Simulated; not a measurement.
# CHAl+ (doublet): one geometry, many settings

What do other methods and options give for CHAl+ (doublet) at this geometry, and how long do they take?

Program: an electronic-structure code, Gaussian basis. Level of theory: the settings change from run to run. These are calculated values, not measurements.

21 further runs of the same task are left out: 9 that didn't finish, 12 set aside as unsound or not needed.

## 1. The geometry

The geometry is a PBE0/def2-TZVP stationary point (not a proven minimum) of the parent state, kept for this charge and spin.

3 atoms, charge 1, spin multiplicity 2.

Atoms are counted from 1 here; the program's logs count them from 0.

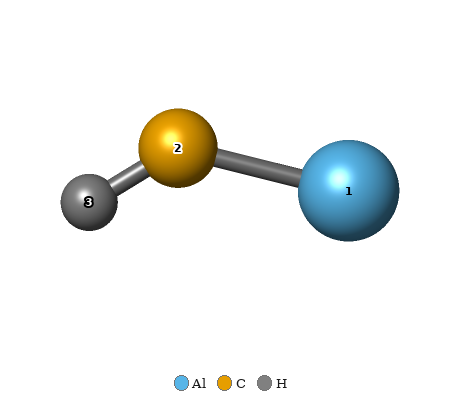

The geometry (aluminium blue, carbon amber, hydrogen grey); atoms are numbered from 1 in the order of the file.

## 2. CISD/aug-cc-pVDZ

Input file in.yaml:

```yaml
crystal:
  periodic: [false, false, false]
  atoms:
    - {symbol: Al, position_ang: [0.000000, 0.033682, 0.621048]}
    - {symbol: C, position_ang: [0.000000, -0.124908, -1.222629]}
    - {symbol: H, position_ang: [0.000000, 0.586788, -2.055880]}
basis:
  gaussian: {orbitals: aug-cc-pVDZ}
total_charge: 1
magnetization: {spin_polarized: false, initial_magnetization: 1}
correlation: {active_space: {ras: {orbitals: [3, 1, 49], electrons: 7, max_holes: 2, max_particles: 2}, fixed_orbitals: true}}
```

The run is started by

```bash
$ dft run in.yaml --threads 1 --pin off --events-out ev --progress --plain --max-ram 2393MiB
```

Standard output:

```text
Functional definition: HF
  name "HF"
  cite "Fock, Z. Phys. 61, 126 (1930) doi:10.1007/BF01340294"
  parent pbe
  exchange = exact_x
  correlation = 0
598 factors; integrals over basis functions are off by at most 5.2e-4 eV
mean field evaluation 1: about -7608.3302 eV, gradient 4.4e1 eV
mean field evaluation 2: about -7608.3337 eV, gradient 4.4e1 eV
mean field evaluation 4: about -7616.6625 eV, gradient 7.9e0 eV
mean field evaluation 8: about -7617.1283 eV, gradient 8.4e-1 eV
mean field evaluation 16: about -7617.1666 eV, gradient 2.6e-6 eV
mean field evaluation 32: about -7616.1352 eV, gradient 4.0e0 eV
mean field evaluation 64: about -7616.3891 eV, gradient 2.3e-6 eV
mean field evaluation 96: about -7616.3891 eV, gradient 1.1e-3 eV
mean field evaluation 128: about -7617.1666 eV, gradient 1.6e-6 eV
mean field evaluation 160: about -7616.3888 eV, gradient 1.1e-1 eV
mean field evaluation 192: about -7612.0596 eV, gradient 8.0e0 eV
mean field -7617.34272063 eV, -279.9321817630 hartree, gradient 8.0e-6 eV, S^2 0.750000; 11 other end points of the search recorded, 0 dependent functions left out
reference -7617.34272063 eV, -279.9321817630 hartree; 10, 9 occupied and 49, 50 virtual orbitals, 598 factors
state -7621.88631538 eV, -280.0991557902 hartree
Total energy: -7621.88631538 eV, -280.0991557902 hartree
```

Run time: 4.7 s. Hardware: 1 thread of Arm Neoverse V1, shared host.

From the report: 31,654 determinants.

## 3. CCSD(T) on UHF/6-31G

Input file in.yaml:

```yaml
crystal:
  periodic: [false, false, false]
  atoms:
    - {symbol: Al, position_ang: [0.000000, 0.033682, 0.621048]}
    - {symbol: C, position_ang: [0.000000, -0.124908, -1.222629]}
    - {symbol: H, position_ang: [0.000000, 0.586788, -2.055880]}
basis:
  gaussian: {orbitals: 6-31G}
total_charge: 1
magnetization: {spin_polarized: true, initial_magnetization: 1}
correlation: {method: ccsd_t, electrons: all}
```

The command is unchanged.

Standard output:

```text
Functional definition: HF
  name "HF"
  cite "Fock, Z. Phys. 61, 126 (1930) doi:10.1007/BF01340294"
  parent pbe
  exchange = exact_x
  correlation = 0
297 factors; integrals over basis functions are off by at most 2.7e-4 eV
mean field evaluation 1: about -7608.3660 eV, gradient 2.8e1 eV
mean field evaluation 2: about -7608.3679 eV, gradient 2.8e1 eV
mean field evaluation 4: about -7615.6892 eV, gradient 3.9e0 eV
mean field evaluation 8: about -7616.1943 eV, gradient 9.0e-1 eV
mean field evaluation 16: about -7617.7934 eV, gradient 7.5e-5 eV
mean field evaluation 32: about -7608.3968 eV, gradient 3.1e1 eV
mean field evaluation 64: about -7617.0998 eV, gradient 1.1e-1 eV
mean field evaluation 96: about -7617.1015 eV, gradient 1.4e-1 eV
mean field evaluation 128: about -7613.4191 eV, gradient 4.2e0 eV
mean field evaluation 160: about -7616.6886 eV, gradient 1.3e0 eV
mean field evaluation 192: about -7615.6814 eV, gradient 7.9e0 eV
mean field evaluation 224: about -7617.1036 eV, gradient 1.1e-2 eV
mean field evaluation 256: about -7616.3809 eV, gradient 5.1e0 eV
mean field evaluation 288: about -7616.0718 eV, gradient 2.2e-1 eV
mean field evaluation 320: about -7609.1991 eV, gradient 1.1e1 eV
mean field evaluation 352: about -7615.3027 eV, gradient 2.9e-4 eV
mean field evaluation 384: about -7616.8055 eV, gradient 2.7e-3 eV
mean field evaluation 416: about -7615.5622 eV, gradient 8.5e-1 eV
mean field evaluation 448: about -7615.1824 eV, gradient 1.6e0 eV
mean field evaluation 480: about -7616.0523 eV, gradient 2.4e-1 eV
mean field evaluation 512: about -7612.4471 eV, gradient 6.1e0 eV
mean field evaluation 544: about -7615.3027 eV, gradient 2.6e-3 eV
mean field evaluation 576: about -7612.5823 eV, gradient 2.2e0 eV
mean field evaluation 608: about -7611.0113 eV, gradient 1.7e-3 eV
mean field evaluation 640: about -7614.5828 eV, gradient 1.9e-1 eV
mean field evaluation 672: about -7611.3119 eV, gradient 4.8e0 eV
mean field evaluation 704: about -7611.3896 eV, gradient 1.3e0 eV
mean field evaluation 736: about -7616.8056 eV, gradient 2.4e-4 eV
mean field evaluation 768: about -7615.4374 eV, gradient 2.3e0 eV
mean field evaluation 800: about -7616.0750 eV, gradient 6.8e-4 eV
mean field -7617.79342628 eV, -279.9487448899 hartree, gradient 2.6e-6 eV, S^2 1.696363; 16 other end points of the search recorded, 0 dependent functions left out
determinant -7617.79342628 eV, -279.9487448899 hartree, with singles and doubles -7620.13518907 eV, -280.0348030851 hartree
determinant -7617.10364788 eV, -279.9233960012 hartree, with singles and doubles -7619.85548514 eV, -280.0245241554 hartree
determinant -7616.80555001 eV, -279.9124411067 hartree, with singles and doubles -7619.55060818 eV, -280.0133201338 hartree
determinant -7616.07502998 eV, -279.8855949908 hartree, with singles and doubles -7618.99887729 eV, -279.9930443973 hartree
determinant -7616.07233384 eV, -279.8854959093 hartree, with singles and doubles -7619.01195865 eV, -279.9935251287 hartree
determinant -7615.30266698 eV, -279.8572111741 hartree, with singles and doubles -7618.29146094 eV, -279.9670473262 hartree
determinant -7614.58252816 eV, -279.8307465603 hartree, with singles and doubles -7617.83912628 eV, -279.9504243340 hartree
determinant -7617.79342628 eV, -279.9487448899 hartree, with singles and doubles -7620.14167834 eV, -280.0350415613 hartree
determinant -7617.10364788 eV, -279.9233960012 hartree, with singles and doubles -7619.95284440 eV, -280.0281020420 hartree
determinant -7616.21614602 eV, -279.8907809095 hartree, with singles and doubles -7619.88488890 eV, -280.0256047235 hartree
reference -7617.79342628 eV, -279.9487448899 hartree; 10, 9 occupied and 14, 15 virtual orbitals, 297 factors
second order -1.79847985 eV of doubles, -0.00000000 eV of singles
cycle   1  -2.34825318 eV  change   -1.1e-6 eV  update   4.7e-6
perturbative correction -0.06440524 eV, -0.0023668489 hartree
Total energy: -7620.20608470 eV, -280.0374084514 hartree
```

Wall time 4 s (1 thread of Arm Neoverse V1, shared host).

From the report: ⟨S²⟩ of the determinant 1.696 (pure doublet: 0.75); correlation -2.4127 eV; T1 0.019; largest double amplitude 0.09. The determinant is far from a pure spin state, so its energy mixes those of several spin states (harmless only where they are near-degenerate, as at dissociation).

## 4. CCSDT(Q) on UHF/6-31G

in.yaml: that of step 3 with these lines changed.

```diff
@@ -10,2 +10,3 @@
 magnetization: {spin_polarized: true, initial_magnetization: 1}
-correlation: {method: ccsd_t, electrons: all}
+correlation: {method: ccsdt_q, electrons: outside_noble_gas}
+scf: {lower_state_search: off}
```

Same command.

Standard output:

```text
Functional definition: HF
  name "HF"
  cite "Fock, Z. Phys. 61, 126 (1930) doi:10.1007/BF01340294"
  parent pbe
  exchange = exact_x
  correlation = 0
these checks for a lower state are left out or cut short: stability, starts, cluster_reference, orbital_swaps, neighbouring_geometries, increment
505 factors; integrals over basis functions are off by at most 1.5e-7 eV
mean field evaluation 1: about -7608.3658 eV, gradient 2.8e1 eV
mean field evaluation 2: about -7608.3678 eV, gradient 2.8e1 eV
mean field evaluation 4: about -7615.6892 eV, gradient 3.9e0 eV
mean field evaluation 8: about -7616.1944 eV, gradient 9.0e-1 eV
mean field evaluation 16: about -7617.7935 eV, gradient 7.8e-5 eV
mean field -7617.79351227 eV, -279.9487480501 hartree, gradient 2.6e-6 eV, S^2 1.696364; 0 other end points of the search recorded, 0 dependent functions left out
6 core orbitals not correlated: weight in the atoms' cores, before any rotation towards them, 1.000 or more for the frozen orbitals, at most 0.000 for the correlated occupied ones
reference -7617.79351227 eV, -279.9487480501 hartree; 4, 3 occupied and 14, 15 virtual orbitals, 505 factors
second order -1.67588259 eV of doubles, -0.00000000 eV of singles
cycle   1  -1.98032500 eV  change   -3.0e-1 eV  update   6.1e-2
cycle   2  -2.19142133 eV  change   -2.1e-1 eV  update   3.5e-2
cycle   3  -2.26688878 eV  change   -7.5e-2 eV  update   2.2e-2
cycle   4  -2.28947939 eV  change   -2.3e-2 eV  update   1.3e-2
cycle   5  -2.29706117 eV  change   -7.6e-3 eV  update   8.2e-3
cycle   6  -2.30514668 eV  change   -8.1e-3 eV  update   6.6e-3
cycle   7  -2.31047736 eV  change   -5.3e-3 eV  update   5.4e-3
cycle   8  -2.31601215 eV  change   -5.5e-3 eV  update   4.4e-3
cycle   9  -2.32088399 eV  change   -4.9e-3 eV  update   3.8e-3
cycle  10  -2.32269103 eV  change   -1.8e-3 eV  update   3.3e-3
cycle  11  -2.32359821 eV  change   -9.1e-4 eV  update   3.1e-3
cycle  12  -2.32450848 eV  change   -9.1e-4 eV  update   3.0e-3
cycle  13  -2.32559492 eV  change   -1.1e-3 eV  update   3.0e-3
cycle  14  -2.32670748 eV  change   -1.1e-3 eV  update   3.0e-3
cycle  15  -2.32730580 eV  change   -6.0e-4 eV  update   3.0e-3
cycle  16  -2.32752365 eV  change   -2.2e-4 eV  update   3.0e-3
cycle  17  -2.32680367 eV  change    7.2e-4 eV  update   3.0e-3
cycle  18  -2.32636474 eV  change    4.4e-4 eV  update   3.0e-3
cycle  19  -2.32637568 eV  change   -1.1e-5 eV  update   3.0e-3
cycle  20  -2.32647780 eV  change   -1.0e-4 eV  update   3.0e-3
cycle  21  -2.32518014 eV  change    1.3e-3 eV  update   3.0e-3
cycle  22  -2.32301666 eV  change    2.2e-3 eV  update   3.0e-3
cycle  23  -2.30568390 eV  change    1.7e-2 eV  update   2.9e-3
cycle  24  -2.28389854 eV  change    2.2e-2 eV  update   2.9e-3
cycle   1  -2.27568202 eV  update   7.7e-3
cycle   2  -2.27616041 eV  change   -4.8e-4 eV  update   4.5e-3
cycle   3  -2.27666565 eV  change   -5.1e-4 eV  update   2.8e-3
cycle   4  -2.27764810 eV  change   -9.8e-4 eV  update   2.1e-3
cycle   5  -2.27822915 eV  change   -5.8e-4 eV  update   1.9e-3
cycle   6  -2.27845337 eV  change   -2.2e-4 eV  update   1.8e-3
cycle   7  -2.27863216 eV  change   -1.8e-4 eV  update   1.8e-3
cycle   8  -2.27866173 eV  change   -3.0e-5 eV  update   1.8e-3
cycle   9  -2.27866729 eV  change   -5.6e-6 eV  update   1.8e-3
cycle  10  -2.27835696 eV  change    3.1e-4 eV  update   1.8e-3
cycle  11  -2.27616586 eV  change    2.2e-3 eV  update   1.8e-3
cycle  12  -2.27133621 eV  change    4.8e-3 eV  update   1.7e-3
cycle  13  -2.26466235 eV  change    6.7e-3 eV  update   1.6e-3
cycle  14  -2.25960952 eV  change    5.1e-3 eV  update   1.4e-3
cycle  15  -2.25416714 eV  change    5.4e-3 eV  update   1.1e-3
cycle  16  -2.25164796 eV  change    2.5e-3 eV  update   8.7e-4
cycle  17  -2.24912251 eV  change    2.5e-3 eV  update   6.5e-4
cycle  18  -2.24762981 eV  change    1.5e-3 eV  update   4.9e-4
cycle  19  -2.24720061 eV  change    4.3e-4 eV  update   3.2e-4
cycle  20  -2.24670869 eV  change    4.9e-4 eV  update   2.3e-4
cycle  21  -2.24663155 eV  change    7.7e-5 eV  update   1.4e-4
cycle  22  -2.24659663 eV  change    3.5e-5 eV  update   1.1e-4
cycle  23  -2.24654807 eV  change    4.9e-5 eV  update   7.7e-5
cycle  24  -2.24655905 eV  change   -1.1e-5 eV  update   5.4e-5
cycle  25  -2.24661084 eV  change   -5.2e-5 eV  update   4.1e-5
cycle  26  -2.24667872 eV  change   -6.8e-5 eV  update   3.1e-5
cycle  27  -2.24672138 eV  change   -4.3e-5 eV  update   2.0e-5
cycle  28  -2.24672459 eV  change   -3.2e-6 eV  update   1.2e-5
cycle  29  -2.24672054 eV  change    4.1e-6 eV  update   8.2e-6
cycle  30  -2.24672055 eV  change   -7.7e-9 eV  update   5.7e-6
cycle  31  -2.24672225 eV  change   -1.7e-6 eV  update   4.6e-6
cycle  32  -2.24673122 eV  change   -9.0e-6 eV  update   3.9e-6
cycle  33  -2.24674106 eV  change   -9.8e-6 eV  update   3.2e-6
cycle  34  -2.24674783 eV  change   -6.8e-6 eV  update   2.5e-6
cycle  35  -2.24675766 eV  change   -9.8e-6 eV  update   2.0e-6
cycle  36  -2.24676509 eV  change   -7.4e-6 eV  update   1.5e-6
cycle  37  -2.24676848 eV  change   -3.4e-6 eV  update   1.0e-6
cycle  38  -2.24677015 eV  change   -1.7e-6 eV  update   6.9e-7
cycle  39  -2.24677016 eV  change   -8.0e-9 eV  update   4.0e-7
perturbative correction -0.04032077 eV, -0.0014817609 hartree
Total energy: -7620.08060319 eV, -280.0327970913 hartree
Checks for a lower state left out: stability, starts, cluster_reference, orbital_swaps, neighbouring_geometries, increment
```

Wall time 4.5 s (1 thread of Arm Neoverse V1, shared host).

From the report: ⟨S²⟩ of the determinant 1.696 (pure doublet: 0.75); correlation -2.2871 eV; T1 0.124; largest double amplitude 0.40. The determinant is far from a pure spin state, so its energy mixes those of several spin states (harmless only where they are near-degenerate, as at dissociation).

## 5. CCSDT(Q)/B on ROHF/STO-3G

Input file in.yaml:

```yaml
crystal:
  periodic: [false, false, false]
  atoms:
    - {symbol: Al, position_ang: [0.000000, 0.033682, 0.621048]}
    - {symbol: C, position_ang: [0.000000, -0.124908, -1.222629]}
    - {symbol: H, position_ang: [0.000000, 0.586788, -2.055880]}
basis:
  gaussian: {orbitals: STO-3G}
total_charge: 1
magnetization: {spin_polarized: false, initial_magnetization: 1}
correlation: {method: ccsdt_q_b, electrons: outside_noble_gas}
```

The command is unchanged.

Standard output:

```text
Functional definition: HF
  name "HF"
  cite "Fock, Z. Phys. 61, 126 (1930) doi:10.1007/BF01340294"
  parent pbe
  exchange = exact_x
  correlation = 0
241 factors; integrals over basis functions are off by at most 3.2e-8 eV
mean field evaluation 1: about -7521.4511 eV, gradient 3.0e1 eV
mean field evaluation 2: about -7521.4602 eV, gradient 3.0e1 eV
mean field evaluation 4: about -7526.5637 eV, gradient 1.0e1 eV
mean field evaluation 8: about -7527.2552 eV, gradient 2.2e-1 eV
mean field evaluation 16: about -7527.4059 eV, gradient 1.0e-4 eV
mean field evaluation 32: about -7526.8426 eV, gradient 5.3e0 eV
mean field evaluation 64: about -7526.0269 eV, gradient 1.4e-4 eV
mean field evaluation 96: about -7527.8783 eV, gradient 8.3e-2 eV
mean field evaluation 128: about -7525.6460 eV, gradient 3.9e0 eV
mean field evaluation 160: about -7526.0321 eV, gradient 5.2e-2 eV
mean field evaluation 192: about -7527.2619 eV, gradient 3.9e-1 eV
mean field evaluation 224: about -7527.2619 eV, gradient 3.4e-1 eV
mean field evaluation 256: about -7527.2371 eV, gradient 6.3e-2 eV
mean field evaluation 288: about -7527.2400 eV, gradient 5.4e-2 eV
mean field evaluation 320: about -7520.7923 eV, gradient 1.3e1 eV
mean field evaluation 352: about -7519.8119 eV, gradient 8.4e-2 eV
mean field evaluation 384: about -7511.6935 eV, gradient 2.7e1 eV
mean field evaluation 416: about -7527.8786 eV, gradient 2.2e-3 eV
mean field evaluation 448: about -7527.4059 eV, gradient 2.4e-2 eV
mean field evaluation 480: about -7527.2285 eV, gradient 4.3e-1 eV
mean field evaluation 512: about -7527.2402 eV, gradient 8.9e-2 eV
mean field evaluation 544: about -7527.2402 eV, gradient 6.6e-2 eV
mean field evaluation 576: about -7527.2387 eV, gradient 4.1e-2 eV
mean field -7527.87861148 eV, -276.6444363924 hartree, gradient 9.5e-7 eV, S^2 0.750000; 12 other end points of the search recorded, 0 dependent functions left out
mean field evaluation 608: about -7528.1378 eV, gradient 1.9e0 eV
mean field evaluation 640: about -7529.5757 eV, gradient 8.9e-7 eV
mean field evaluation 672: about -7527.9148 eV, gradient 1.5e-4 eV
mean field evaluation 704: about -7528.7025 eV, gradient 2.9e-1 eV
mean field evaluation 736: about -7524.3341 eV, gradient 5.3e0 eV
determinant -7527.87861148 eV, -276.6444363924 hartree, with singles and doubles -7530.95155493 eV, -276.7573649812 hartree
determinant -7527.40592569 eV, -276.6270655100 hartree, with singles and doubles -7529.83450607 eV, -276.7163141930 hartree
determinant -7526.02686546 eV, -276.5763859814 hartree, with singles and doubles -7528.33141053 eV, -276.6610764508 hartree
unrestricted determinant -7529.57569026 eV, -276.7068028875 hartree, S^2 1.6754
6 core orbitals not correlated: weight in the atoms' cores, before any rotation towards them, 1.000 or more for the frozen orbitals, at most 0.000 for the correlated occupied ones
reference -7527.87861148 eV, -276.6444363924 hartree; 4, 3 occupied and 5, 6 virtual orbitals, 241 factors
second order -1.65845713 eV of doubles, -0.03581885 eV of singles
cycle   1  -2.23845896 eV  change   -5.4e-1 eV  update   1.1e-1
cycle   2  -2.74137957 eV  change   -5.0e-1 eV  update   7.6e-2
cycle   3  -2.98652478 eV  change   -2.5e-1 eV  update   5.5e-2
cycle   4  -3.11516801 eV  change   -1.3e-1 eV  update   3.7e-2
cycle   5  -3.22024732 eV  change   -1.1e-1 eV  update   2.1e-2
cycle   6  -3.20052599 eV  change    2.0e-2 eV  update   1.4e-2
cycle   7  -3.20437059 eV  change   -3.8e-3 eV  update   9.6e-3
cycle   8  -3.24137611 eV  change   -3.7e-2 eV  update   7.3e-3
cycle   9  -3.21124204 eV  change    3.0e-2 eV  update   4.5e-3
cycle  10  -3.22102422 eV  change   -9.8e-3 eV  update   4.0e-3
cycle  11  -3.23307146 eV  change   -1.2e-2 eV  update   3.4e-3
cycle  12  -3.23252482 eV  change    5.5e-4 eV  update   3.2e-3
cycle  13  -3.23186026 eV  change    6.6e-4 eV  update   3.2e-3
cycle  14  -3.24108221 eV  change   -9.2e-3 eV  update   2.9e-3
cycle  15  -3.24024559 eV  change    8.4e-4 eV  update   4.0e-3
cycle  16  -3.24198399 eV  change   -1.7e-3 eV  update   3.9e-3
cycle  17  -3.24281305 eV  change   -8.3e-4 eV  update   4.1e-3
cycle  18  -3.23541857 eV  change    7.4e-3 eV  update   4.3e-3
cycle  19  -3.22825298 eV  change    7.2e-3 eV  update   3.0e-3
cycle  20  -3.22017718 eV  change    8.1e-3 eV  update   1.6e-3
cycle  21  -3.22176936 eV  change   -1.6e-3 eV  update   5.4e-4
cycle  22  -3.22251809 eV  change   -7.5e-4 eV  update   2.0e-4
cycle  23  -3.22220280 eV  change    3.2e-4 eV  update   1.1e-4
cycle  24  -3.22206348 eV  change    1.4e-4 eV  update   5.3e-5
cycle  25  -3.22205300 eV  change    1.0e-5 eV  update   2.8e-5
cycle  26  -3.22194391 eV  change    1.1e-4 eV  update   1.9e-5
cycle  27  -3.22193192 eV  change    1.2e-5 eV  update   9.4e-6
cycle  28  -3.22194282 eV  change   -1.1e-5 eV  update   4.4e-6
cycle  29  -3.22194116 eV  change    1.7e-6 eV  update   2.8e-6
cycle  30  -3.22193811 eV  change    3.1e-6 eV  update   2.1e-6
cycle  31  -3.22193768 eV  change    4.3e-7 eV  update   1.3e-6
cycle  32  -3.22193761 eV  change    6.6e-8 eV  update   5.2e-7
perturbative correction -0.00366004 eV, -0.0001345038 hartree
Total energy: -7531.10420912 eV, -276.7629749194 hartree
```

Run time: 2.6 s. Hardware: 1 thread of Arm Neoverse V1, shared host.

From the report: correlation -3.2256 eV; T1 0.092; largest double amplitude 0.40.

## 6. NEVPT2(5,3)/cc-pVDZ

in.yaml: that of step 5 with these lines changed.

```diff
@@ -7,5 +7,5 @@
 basis:
-  gaussian: {orbitals: STO-3G}
+  gaussian: {orbitals: cc-pVDZ}
 total_charge: 1
 magnetization: {spin_polarized: false, initial_magnetization: 1}
-correlation: {method: ccsdt_q_b, electrons: outside_noble_gas}
+correlation: {method: sc_nevpt2, electrons: all, active_space: {window: {electrons: 5, orbitals: 3}}}
```

Launched as before.

Standard output:

```text
Functional definition: HF
  name "HF"
  cite "Fock, Z. Phys. 61, 126 (1930) doi:10.1007/BF01340294"
  parent pbe
  exchange = exact_x
  correlation = 0
359 factors; integrals over basis functions are off by at most 6.3e-4 eV
mean field evaluation 1: about -7609.3059 eV, gradient 4.0e1 eV
mean field evaluation 2: about -7609.3581 eV, gradient 4.0e1 eV
mean field evaluation 4: about -7616.5451 eV, gradient 8.5e0 eV
mean field evaluation 8: about -7617.0689 eV, gradient 8.3e-1 eV
mean field evaluation 16: about -7617.1112 eV, gradient 2.3e-5 eV
mean field evaluation 32: about -7597.7490 eV, gradient 4.2e1 eV
mean field evaluation 64: about -7616.3329 eV, gradient 7.7e-1 eV
mean field evaluation 96: about -7616.3467 eV, gradient 1.3e-6 eV
mean field evaluation 128: about -7617.1072 eV, gradient 2.6e-1 eV
mean field evaluation 160: about -7616.3465 eV, gradient 9.1e-2 eV
mean field evaluation 192: about -7616.3404 eV, gradient 8.4e-1 eV
mean field -7617.30126525 eV, -279.9306583056 hartree, gradient 2.4e-6 eV, S^2 0.750000; 10 other end points of the search recorded, 0 dependent functions left out
reference -7617.30126525 eV, -279.9306583056 hartree; 10, 9 occupied and 27, 28 virtual orbitals, 359 factors
state -7617.30126525 eV, -279.9306583056 hartree
state -7617.30126525 eV, -279.9306583056 hartree; corrected -7620.79077583 eV, -280.0588954541 hartree
state -7617.11124276 eV, -279.9236751081 hartree
state -7617.11124276 eV, -279.9236751081 hartree; corrected -7620.36418259 eV, -280.0432184418 hartree
state -7617.30126525 eV, -279.9306583056 hartree; corrected -7620.79077583 eV, -280.0588954541 hartree
WARN: 2 active orbitals are nearly empty or full. The corrections depend on them more than the energy does, and are more stable in an active space without them
Total energy: -7620.79077583 eV, -280.0588954541 hartree
```

It took 1.9 s on 1 thread of Arm Neoverse V1, shared host.

From the report: 1 determinant; active occupations 2.00, 2.00, 1.00. The report marks this result as in doubt.

[end of part 1 of 2]
